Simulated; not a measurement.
# C₃H₅ClOSi: single points with varied inputs, part 2 of 2

Gaussian basis; the settings change from run to run.

## (7) PBE-QIDH/aug-cc-pVTZ

Set apart from the defaults: charge +1, multiplicity 2, atoms shaken by 0.08 Å.

Contents of in.yaml:

```yaml
crystal:
  periodic: [false, false, false]
  atoms:
    - {symbol: O, position_ang: [-1.295247, -0.330540, 1.845288]}
    - {symbol: C, position_ang: [-0.667097, 0.223759, 1.116828]}
    - {symbol: C, position_ang: [0.015409, -0.093647, -0.101791]}
    - {symbol: Si, position_ang: [0.111863, -0.791445, -1.633489]}
    - {symbol: Cl, position_ang: [2.036737, -1.650937, -1.823705]}
    - {symbol: C, position_ang: [0.610346, 1.098909, 0.843903]}
    - {symbol: H, position_ang: [-1.324211, 0.173354, 2.803860]}
    - {symbol: H, position_ang: [-0.089279, 0.085025, -2.783648]}
    - {symbol: H, position_ang: [-0.800010, -2.035612, -1.789146]}
    - {symbol: H, position_ang: [1.432029, 0.953617, 1.337168]}
    - {symbol: H, position_ang: [0.084743, 2.112033, 0.573549]}
basis:
  gaussian: {orbitals: aug-cc-pVTZ}
total_charge: 1
magnetization: {spin_polarized: true, initial_magnetization: 1}
hamiltonian: {xc: {name: PBE-QIDH}}
```

The run is started by

```
$ dft run in.yaml --threads 4 --pin off --events-out ev --progress --plain --max-ram 10444MiB
```

The program printed:

```text
Functional definition: PBE-QIDH
  name "PBE-QIDH"
  cite "Brémond, Sancho-García, Pérez-Jiménez & Adamo, J. Chem. Phys. 141, 031101 (2014) doi:10.1063/1.4890314"
  cite "Perdew, Burke & Ernzerhof, Phys. Rev. Lett. 77, 3865 (1996) doi:10.1103/PhysRevLett.77.3865"
  parameter a = 3^(-1/3)
  parameter c = 1/3
  exchange = (1 - a)*pbe_x + a*exact_x
  correlation = (1 - c)*pbe_c + c*(mp2_os + mp2_ss)
2287 factors; integrals over basis functions are off by at most 1.5e-3 eV
mean field evaluation 1: about -25590.4472 eV, gradient 4.3e1 eV
mean field evaluation 2: about -25590.6688 eV, gradient 4.3e1 eV
mean field evaluation 4: about -25600.4269 eV, gradient 4.2e0 eV
mean field evaluation 8: about -25600.8863 eV, gradient 1.3e0 eV
mean field evaluation 16: about -25600.9556 eV, gradient 1.5e-2 eV
mean field evaluation 32: about -25600.9556 eV, gradient 7.4e-6 eV
mean field -25600.95556103 eV, -940.8177639167 hartree, gradient 7.4e-6 eV, S^2 0.760562; 0 other end points of the search recorded, 0 dependent functions left out
14 core orbitals not correlated: weight in the atoms' cores, before any rotation towards them, 1.000 or more for the frozen orbitals, at most 0.000 for the correlated occupied ones
reference -25600.95558036 eV, -940.8177646275 hartree; 17, 16 occupied and 368, 369 virtual orbitals, 2287 factors
second order -30.38824560 eV of doubles, -0.00000000 eV of singles
Total energy: -25611.08499557 eV, -941.1900137701 hartree
```

It took 18 s on 4 threads of Intel Xeon 6975P-C, shared host; peak memory 2.5 GiB.

⟨S²⟩ 0.761.

## (8) PBE0/STO-3G

This run has D3(BJ) with three-body dispersion, high accuracy, the search for lower states set to off.

Contents of in.yaml:

```yaml
crystal:
  periodic: [false, false, false]
  atoms:
    - {symbol: O, position_ang: [-1.400493, -0.379139, 1.977833]}
    - {symbol: C, position_ang: [-0.558436, 0.093641, 1.077944]}
    - {symbol: C, position_ang: [-0.060391, -0.033937, -0.112328]}
    - {symbol: Si, position_ang: [0.163773, -0.838333, -1.718432]}
    - {symbol: Cl, position_ang: [2.093513, -1.548510, -1.879870]}
    - {symbol: C, position_ang: [0.429836, 1.128207, 0.795192]}
    - {symbol: H, position_ang: [-1.359095, 0.172278, 2.766410]}
    - {symbol: H, position_ang: [-0.020642, 0.125986, -2.827334]}
    - {symbol: H, position_ang: [-0.759372, -1.986914, -1.860333]}
    - {symbol: H, position_ang: [1.427288, 1.063016, 1.233115]}
    - {symbol: H, position_ang: [0.109519, 2.146704, 0.568603]}
basis:
  gaussian: {orbitals: STO-3G}
hamiltonian: {xc: {name: PBE0}, dispersion: d3bjatm}
accuracy: high
scf: {lower_state_search: off}
```

The command is unchanged.

The program printed:

```text
Functional definition: PBE0
  name "PBE0"
  cite "Adamo & Barone, J. Chem. Phys. 110, 6158 (1999) doi:10.1063/1.478522"
  cite "Perdew, Burke & Ernzerhof, Phys. Rev. Lett. 77, 3865 (1996) doi:10.1103/PhysRevLett.77.3865"
  parent pbe
  parameter a = 0.25
  parameter kappa = 0.804
  parameter beta = 0.06672455060314922
  exchange = (1 - a)*pbe_x(kappa = kappa, mu = beta*pi^2/3) + a*exact_x
  correlation = pbe_c(beta = beta)
these checks for a lower state are left out or cut short: stability, starts, cluster_reference, orbital_swaps, neighbouring_geometries, increment
907 factors; integrals over basis functions are off by at most 4.6e-9 eV
mean field evaluation 1: about -25329.5985 eV, gradient 2.4e1 eV
mean field evaluation 2: about -25330.1144 eV, gradient 2.3e1 eV
mean field evaluation 4: about -25331.6595 eV, gradient 1.2e0 eV
mean field evaluation 8: about -25331.5994 eV, gradient 1.1e-2 eV
mean field evaluation 16: about -25331.5994 eV, gradient 6.5e-7 eV
mean field -25331.59937415 eV, -930.9191066252 hartree, gradient 3.6e-8 eV, S^2 0.000000; 0 other end points of the search recorded, 0 dependent functions left out
reference -25331.59937621 eV, -930.9191067009 hartree; 31, 31 occupied and 12, 12 virtual orbitals, 907 factors
Total energy: -25331.83503505 eV, -930.9277670037 hartree
Checks for a lower state left out: stability, starts, cluster_reference, orbital_swaps, neighbouring_geometries, increment
```

Wall time 0.5 s (4 threads of Intel Xeon 6975P-C, shared host).

## (9) wPBEh/aug-pcseg-2

This run has the search for lower states set to full.

Changes to in.yaml since step 8:

```diff
@@ -15,5 +15,5 @@
 basis:
-  gaussian: {orbitals: STO-3G}
-hamiltonian: {xc: {name: PBE0}, dispersion: d3bjatm}
-accuracy: high
-scf: {lower_state_search: off}
+  gaussian: {orbitals: aug-pcseg-2}
+hamiltonian: {xc: {name: wPBEh}}
+scf: {lower_state_search: full}
+output: {forces: true}
```

The command is unchanged.

The program printed:

```text
Functional definition: wPBEh
  name "wPBEh"
  cite "Heyd, Scuseria & Ernzerhof, J. Chem. Phys. 118, 8207 (2003) doi:10.1063/1.1564060"
  cite "Krukau, Vydrov, Izmaylov & Scuseria, J. Chem. Phys. 125, 224106 (2006) doi:10.1063/1.2404663"
  cite "Heyd & Scuseria, J. Chem. Phys. 120, 7274 (2004) doi:10.1063/1.1668634"
  cite "Ernzerhof & Perdew, J. Chem. Phys. 109, 3313 (1998) doi:10.1063/1.476928"
  cite "Perdew, Burke & Ernzerhof, Phys. Rev. Lett. 77, 3865 (1996) doi:10.1103/PhysRevLett.77.3865"
  parent pbe
  parameter a = 0.25
  parameter omega = 0.11/bohr
  exchange = wpbe_x - a*pbe_x_sr(omega) + a*exact_x_sr(omega)
  correlation = pbe_c
1793 factors; their error is unknown
201 factors; integrals over basis functions are off by at most 2.0e-6 eV
mean field evaluation 1: about -25620.1928 eV, gradient 6.5e1 eV
mean field evaluation 2: about -25608.9917 eV, gradient 8.9e1 eV
mean field evaluation 4: about -25629.7016 eV, gradient 7.7e0 eV
mean field evaluation 8: about -25629.8157 eV, gradient 2.3e-1 eV
mean field evaluation 16: about -25629.9202 eV, gradient 4.1e-4 eV
mean field -25629.92015380 eV, -941.8821930684 hartree, gradient 1.8e-5 eV, S^2 0.000000; 0 other end points of the search recorded, 0 dependent functions left out
the calculation of the forces begins
reference -25629.92023367 eV, -941.8821960034 hartree; 31, 31 occupied and 368, 368 virtual orbitals, 1793 factors
Total energy: -25629.92023367 eV, -941.8821960034 hartree
Atom 0 at    -1.400493    -0.379139     1.977833 Å, force     0.001268     0.090887     0.138396 eV/Å
Atom 1 at    -0.558436     0.093641     1.077944 Å, force     0.053965     0.010956    -0.093810 eV/Å
Atom 2 at    -0.060391    -0.033937    -0.112328 Å, force    -0.020294     0.013917     0.062373 eV/Å
Atom 3 at     0.163773    -0.838333    -1.718432 Å, force    -0.062971     0.011690    -0.023558 eV/Å
Atom 4 at     2.093513    -1.548510    -1.879870 Å, force     0.057048    -0.028433    -0.017015 eV/Å
Atom 5 at     0.429836     1.128207     0.795192 Å, force     0.005420     0.022124     0.015814 eV/Å
Atom 6 at    -1.359095     0.172278     2.766410 Å, force    -0.023709    -0.086170    -0.088430 eV/Å
Atom 7 at    -0.020642     0.125986    -2.827334 Å, force     0.003248    -0.012596     0.009342 eV/Å
Atom 8 at    -0.759372    -1.986914    -1.860333 Å, force     0.013336     0.010496    -0.002294 eV/Å
Atom 9 at     1.427288     1.063016     1.233115 Å, force    -0.040682     0.005811    -0.013407 eV/Å
Atom 10 at     0.109519     2.146704     0.568603 Å, force     0.013372    -0.038683     0.012589 eV/Å
Dipole moment:    -0.290017     0.369452     0.504579 e Å
```

Wall time 9 s (4 threads of Intel Xeon 6975P-C, shared host); peak memory 2.1 GiB.

Largest force 0.166 eV/Å, dipole 3.31 D.

## (10) wB97X-V/def2-TZVPD

Set apart from the defaults: multiplicity 3, density fitting with cc-pVTZ-jkfit.

Changes to in.yaml since step 9:

```diff
@@ -15,5 +15,5 @@
 basis:
-  gaussian: {orbitals: aug-pcseg-2}
-hamiltonian: {xc: {name: wPBEh}}
-scf: {lower_state_search: full}
+  gaussian: {orbitals: def2-TZVPD, fitting: {mean_field: cc-pVTZ-jkfit}}
+magnetization: {spin_polarized: true, initial_magnetization: 2}
+hamiltonian: {xc: {name: wB97X-V}}
 output: {forces: true}
```

Launched as before.

The program printed:

```text
Functional definition: wB97X-V
  name "wB97X-V"
  cite "Mardirossian & Head-Gordon, Phys. Chem. Chem. Phys. 16, 9904 (2014) doi:10.1039/C3CP54374A"
  cite "Becke, J. Chem. Phys. 107, 8554 (1997) doi:10.1063/1.475007"
  cite "Vydrov & Van Voorhis, J. Chem. Phys. 133, 244103 (2010) doi:10.1063/1.3521275"
  parameter omega = 0.3/bohr
  parameter cx = 0.167
  parameter cx1 = 0.603
  parameter cx2 = 1.194
  parameter css0 = 0.556
  parameter css1 = -0.257
  parameter cos0 = 1.219
  parameter cos1 = -1.850
  parameter b = 6.0
  parameter c = 0.01
  exchange = spin_sum(e_x_unif_sr(omega)*poly(b97_u_x, 1 - cx, cx1, cx2)) + cx*exact_x_sr(omega) + exact_x_lr(omega)
  correlation = spin_sum(e_c_pw_same_spin*poly(b97_u_same, css0, css1))
      + integral(e_c_pw_opposite_spin*poly(b97_u_opposite, cos0, cos1)) + vv10(b, c)
708 factors; integrals over basis functions are off by at most 6.7e-1 eV
708 factors; integrals over basis functions are off by at most 3.2e-3 eV
mean field evaluation 1: about -25628.0932 eV, gradient 3.1e1 eV
mean field evaluation 2: about -25629.9516 eV, gradient 2.5e1 eV
mean field evaluation 4: about -25632.6687 eV, gradient 1.8e0 eV
mean field evaluation 8: about -25632.7147 eV, gradient 1.4e-1 eV
mean field evaluation 16: about -25632.7154 eV, gradient 2.1e-3 eV
mean field -25632.71544450 eV, -941.9849181067 hartree, gradient 8.1e-5 eV, S^2 2.007232; 0 other end points of the search recorded, 0 dependent functions left out
the calculation of the forces begins
reference -25632.71544210 eV, -941.9849180188 hartree; 32, 30 occupied and 253, 255 virtual orbitals, 708 factors
Total energy: -25632.71544210 eV, -941.9849180188 hartree
Atom 0 at    -1.400493    -0.379139     1.977833 Å, force    -0.843901    -0.701554     0.501535 eV/Å
Atom 1 at    -0.558436     0.093641     1.077944 Å, force    -1.691670     2.497400     7.674253 eV/Å
Atom 2 at    -0.060391    -0.033937    -0.112328 Å, force     3.200390    -0.505823    -7.817845 eV/Å
Atom 3 at     0.163773    -0.838333    -1.718432 Å, force    -0.226516     0.301331     0.174150 eV/Å
Atom 4 at     2.093513    -1.548510    -1.879870 Å, force     0.388167    -0.167401    -0.163717 eV/Å
Atom 5 at     0.429836     1.128207     0.795192 Å, force    -1.105959    -1.336286     0.053830 eV/Å
Atom 6 at    -1.359095     0.172278     2.766410 Å, force     0.001146     0.006231     0.052275 eV/Å
Atom 7 at    -0.020642     0.125986    -2.827334 Å, force     0.131681    -0.041888    -0.055739 eV/Å
Atom 8 at    -0.759372    -1.986914    -1.860333 Å, force    -0.000926     0.049062     0.065409 eV/Å
Atom 9 at     1.427288     1.063016     1.233115 Å, force     0.185647    -0.120476    -0.191696 eV/Å
Atom 10 at     0.109519     2.146704     0.568603 Å, force    -0.038059     0.019405    -0.292456 eV/Å
Dipole moment:    -0.267106     0.509657     0.637569 e Å
```

Wall time 13 s (4 threads of Intel Xeon 6975P-C, shared host); peak memory 1.4 GiB.

Largest force 8.463 eV/Å, dipole 4.13 D, ⟨S²⟩ 2.007.

## (11) The runs in one table

| level | charge | multiplicity | geometry | functions | energy (eV) | time |
| --- | --- | --- | --- | --- | --- | --- |
| LC-wPBE/6-31G* | 0 | 1 | relaxed | 108 | -25628.229 | 0.7 s |
| PBE/cc-pVTZ-DK | 1 | 2 | relaxed | 258 | -25675.524 | 4.1 s |
| r2SCAN0/6-31G* | 0 | 1 | relaxed | 108 | -25632.345 | 1.4 s |
| PBE/def2-mTZVPP | 0 | 1 | relaxed | 160 | -25625.486 | 0.75 s |
| SVWN5/cc-pVTZ-DK | 0 | 1 | shaken, point charge | 258 | -25578.793 | 1.2 s |
| PBE-QIDH/aug-cc-pVTZ | 1 | 2 | shaken | 399 | -25611.085 | 18 s |
| PBE0/STO-3G | 0 | 1 | relaxed | 43 | -25331.835 | 0.5 s |
| wPBEh/aug-pcseg-2 | 0 | 1 | relaxed | 399 | -25629.920 | 9 s |
| wB97X-V/def2-TZVPD | 0 | 3 | relaxed | 285 | -25632.715 | 13 s |

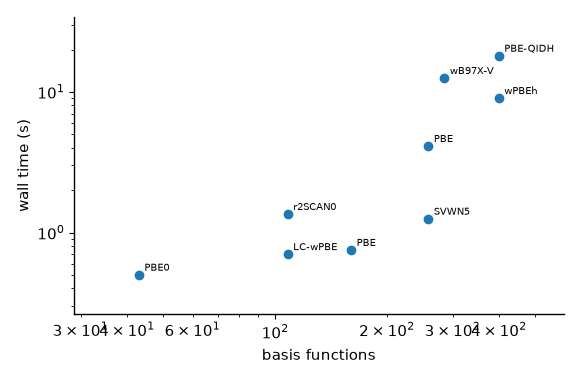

Wall time against the number of basis functions (shared host).

## (12) Results

What follows sums up all 2 parts.

```
                                         quantity                       value
                                             runs                           9
                                         quickest          PBE0/STO-3G, 0.5 s
                                          slowest  PBE-QIDH/aug-cc-pVTZ, 18 s
spread of total energies, same state and geometry                    300.5 eV
```

In words: Run time spans a factor of 36, from PBE0/STO-3G to PBE-QIDH/aug-cc-pVTZ. The jobs differ in tasks and options as well as level. The totals spread over 301 eV; they can't be compared across methods or bases. At the PBE0-D4/def2-TZVP geometry and in the same state, the sound runs without point charges leave forces up to 0.17 eV/Å (wPBEh/aug-pcseg-2).
